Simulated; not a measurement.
# Run report: CdF₂, single-point calculation

The run: single-point calculation of CdF₂ (Fm-3m, 3 atoms in the cell). Method and program: DFT, PBEsol, plane waves, PAW, no spin polarisation.

The structure derives from an entry of the Crystallography Open Database. Figures and captions count atoms from 1; the log counts them from 0 in places.

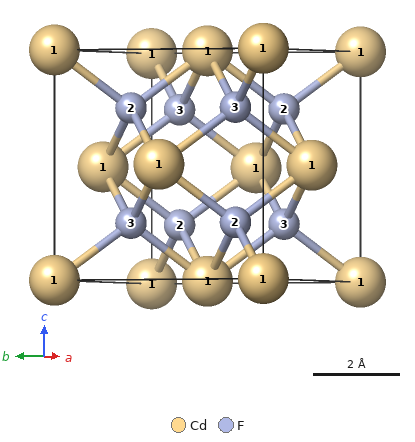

Figure 1. The input geometry (ball-and-stick view of the cell 4 times as large as that of the calculation, set on its symmetry axes, seen at an oblique angle; atoms are numbered from 1 in the order of the input). An atom can appear more than once, as a periodic image. Near neighbours in the periodic cell (some may lie outside the picture): Cd has 8 F at 2.33 Å; F has 4 Cd at 2.33 Å.

Key numbers:

| quantity | value |
| --- | --- |
| outcome | converged |
| space group (tolerance 0.01 Å) | Fm-3m (225) |
| electrons treated | 34 |
| free energy | −9775.6820 eV |
| Fermi energy | 7.639 eV |
| pressure | 0.26 GPa |
| largest force (length of the vector) | under 0.001 eV/Å |
| hardware | 4 threads of Intel Xeon (Granite Rapids), 32 GiB of memory available, shared host |
| wall time | 0.65 s (CPU time 2 s) |
| peak memory | 0.41 GiB |

Notes:

Settings chosen away from the usual ones: hamiltonian.pseudopotentials = {"kind": "paw", "source": "dft"}. The program warns: the cutoff is below the recommended one.

Input file:
```yaml
crystal:
  lattice:
    - [0.0, 2.6939990179, 2.6939990179]
    - [2.6939990179, 0.0, 2.6939990179]
    - [2.6939990179, 2.6939990179, 0.0]
  atoms:
    - { symbol: Cd, position: [0.0, 0.0, 0.0] }
    - { symbol: F, position: [0.25, 0.25, 0.25] }
    - { symbol: F, position: [0.75, 0.75, 0.75] }
basis:
  ecutwfc: 420
  ecutrho_ratio: 4
kpoints:
  mp_grid: { grid: [12, 12, 12] }
hamiltonian:
  xc: pbesol
  pseudopotentials: { kind: paw, source: dft }
scf:
  occupations: { method: gaussian, width: 0.05 }
output:
  forces: true
  stress: true
```

Launch command:
```bash
dft run input.yaml --threads 4 --pin off --max-ram 9216MiB --backend cpu --events-out ev --progress --plain --runs-dir out
```

Log:
```
Warning: basis.ecutwfc = 420 eV is below the records' recommended 1050 eV, and the density's cutoff is lower with it unless basis.ecutrho_ratio is high enough to keep the records' density cutoff: compare with a run at a higher cutoff
Warning: basis.ecutrho_ratio = 4 (ecutrho = 1680 eV) is below the records' recommended 4200 eV
Engine: dft, x86_64-unknown-linux-gnu
Pseudopotentials: kind: paw
Pseudopotential: Cd, paw, valence charge 20, recommended cutoff 520 eV (normal), Cd.paw
Pseudopotential: F, paw, valence charge 7, recommended cutoff 1050 eV (normal), F.paw
Functional definition: PBEsol
  exchange = pbesol_x
  correlation = pbesol_c
Crystal: 3 atoms, lattice volume = 39.104 Å³
Basis set: ecut = 420 eV, 749 PW (Γ), exchange–correlation on 54×54×54 points (8 copies of the dense FFT grid, shifted against one another)
Bands: 21, of which v1, the nominal top of the filled ones, is band 17 counted from 1 (16 counted from 0)
Symmetry: 48 space group operations
Space group: Fm-3m (ITA 225), of the structure as read, at distance tolerance 3.4e-5 Å
k-points: 72 of 1728
Non-local potential: Cd, projectors of the file, l = 0: 3, l = 1: 3, l = 2: 2, l = 3: 2
Non-local potential: F, projectors of the file, l = 0: 2, l = 1: 2, l = 2: 1
PAW form: soft (Blöchl's): semilocal exchange-correlation on the pseudo side does not see the compensation charge
PAW frozen core: Cd, regenerated for the run's functional, and the local potential with it (the file was generated under x = pbe(κ = 0.804, μ = 0.2195149727645171), c = pbe(β = 0.06672455060314922))
PAW frozen core: F, regenerated for the run's functional, and the local potential with it (the file was generated under x = pbe(κ = 0.804, μ = 0.2195149727645171), c = pbe(β = 0.06672455060314922))
PAW one-centre angular grid: Cd, 590 points (default); XC on 64 Gauss nodes
PAW one-centre angular grid: F, 110 points (default); XC on 64 Gauss nodes
Initial density: superposition of atomic densities (chi_scale 0.1, normalization cell, long waves kept (reshape's long-wave potential 0.00 eV rms))
Initial wavefunctions: pseudopotential atomic-orbital guess
Functional: x = pbesol(κ = 0.804, μ = 0.12345679012345678), c = pbesol(β = 0.046)
SCF iter   1: F=—  HF=-9784.117477 eV  |F-HF|=—  |Δ(HF+E_count)|=         —  Δρ=3.24e-1  dr2=2.76e1  ethr=3.10e-3  ⟨swp⟩=4.4  Hψ=5798  notcnv=0
preconditioner: auto → none  [insulator: Δε(μ)=0.212 eV  Ē_g=17.142 eV  σ=0.050 eV  W_gap=0.89  n_scr=14 (ndim 8)  ℏωp=30.3 eV  f_vac=0.093  D(μ)=0.06/eV (n_scr^D=0)  ε∞_Penn≈4.1]
SCF iter   2: F=—  HF=-9778.081421 eV  |F-HF|=—  |Δ(HF+E_count)|=    6.04e0  Δρ=1.74e-1  dr2=8.08e0  ethr=3.10e-3  ⟨swp⟩=3.9  Hψ=4714  notcnv=0
SCF iter   3: F=—  HF=-9775.705081 eV  |F-HF|=—  |Δ(HF+E_count)|=    2.38e0  Δρ=4.14e-2  dr2=1.92e-1  ethr=3.10e-3  ⟨swp⟩=3.0  Hψ=3366  notcnv=0
SCF iter   4: F=—  HF=-9775.685793 eV  |F-HF|=—  |Δ(HF+E_count)|=   1.93e-2  Δρ=6.20e-3  dr2=1.49e-2  ethr=5.64e-4  ⟨swp⟩=3.0  Hψ=3505  notcnv=0
SCF iter   5: F=—  HF=-9775.681950 eV  |F-HF|=—  |Δ(HF+E_count)|=   3.84e-3  Δρ=1.25e-3  dr2=1.98e-4  ethr=4.37e-5  ⟨swp⟩=2.2  Hψ=2403  notcnv=0
SCF iter   6: F=—  HF=-9775.682074 eV  |F-HF|=—  |Δ(HF+E_count)|=   1.24e-4  Δρ=2.62e-4  dr2=1.78e-5  ethr=5.81e-7  ⟨swp⟩=2.9  Hψ=2883  notcnv=0
SCF iter   7: F=—  HF=-9775.681956 eV  |F-HF|=—  |Δ(HF+E_count)|=   1.18e-4  Δρ=8.35e-5  dr2=2.54e-6  ethr=5.23e-8  ⟨swp⟩=2.0  Hψ=2660  notcnv=0
SCF iter   8: F=—  HF=-9775.681955 eV  |F-HF|=—  |Δ(HF+E_count)|=   6.71e-7  Δρ=2.13e-5  dr2=1.68e-7  ethr=7.47e-9  ⟨swp⟩=2.2  Hψ=2113  notcnv=0
SCF iter   9: F=-9775.681955 eV  HF=-9775.681955 eV  |F-HF|=1.19e-9  |Δ(HF+E_count)|=   4.42e-8  Δρ=2.26e-6  dr2=1.84e-9  ethr=2.94e-10  ⟨swp⟩=4.0  Hψ=4567  notcnv=0
SCF 1 converged in 9 iterations: F = -9775.681955 eV  dr2 = 1.84e-9
  greatest PAW one-centre occupation: 0.999 electrons in one spin orbital (limit 2), on the Cd atom at site 0 (counted from 0), in its partial waves of l = 0
SCF converged after 9 iterations
Free energy (F): -9775.681955 eV
Harris-Foulkes:  -9775.681955 eV  (|F-HF|=1.19e-9)
Internal energy: -9775.681955 eV  (E = F + TS)
E sigma→0 (E₀):  -9775.681955 eV
Fermi energy:    7.638938 eV
--- Per-component energies (eV) ---
  E_band       = -488.714727
  E_kinetic    = 1405.800019
  E_local      = -6395.362434  (includes V_loc(G=0)·N_el)
  E_nonlocal   = 1886.164055
  E_hartree    = 1886.087555
  E_xc         = -438.296773
  E_vxc        = -565.503717  (∫ρ·V_xc dr)
  E_paw        = -4326.643546  (= ΣΔE_a)
  E_vpaw       = -591.986983  (= ΣTr[D̂ρ^β])
  E_aug_tail   = 0.000937  (compensation charges beyond the density's cutoff)
  E_ewald      = -3793.858016
  E_core_change = 0.426248  (= ΣΔE_core)
  E_smearing   = -0.000000  (= −TS)
  E_closure    = -0.000000  (closes the sum)
  Σ components = -9775.681955   (vs F -9775.681955, Δ=0.00e0)
--- Forces (eV/Å), atoms counted from 1 ---
  atom   1  Cd    -0.00000000     0.00000000    -0.00000000
  atom   2  F      0.00000000    -0.00000000    -0.00000000
  atom   3  F      0.00000000    -0.00000000     0.00000000
  max |Σ_I F_I| component: 7.86e-17 eV/Å
--- Stress (GPa, compression-positive) ---
        0.258907      -0.000000      -0.000000
        0.000000       0.258907       0.000000
        0.000000       0.000000       0.258907
  P = ⅓ Tr σ = 0.2589 GPa (2.589 kbar)
```
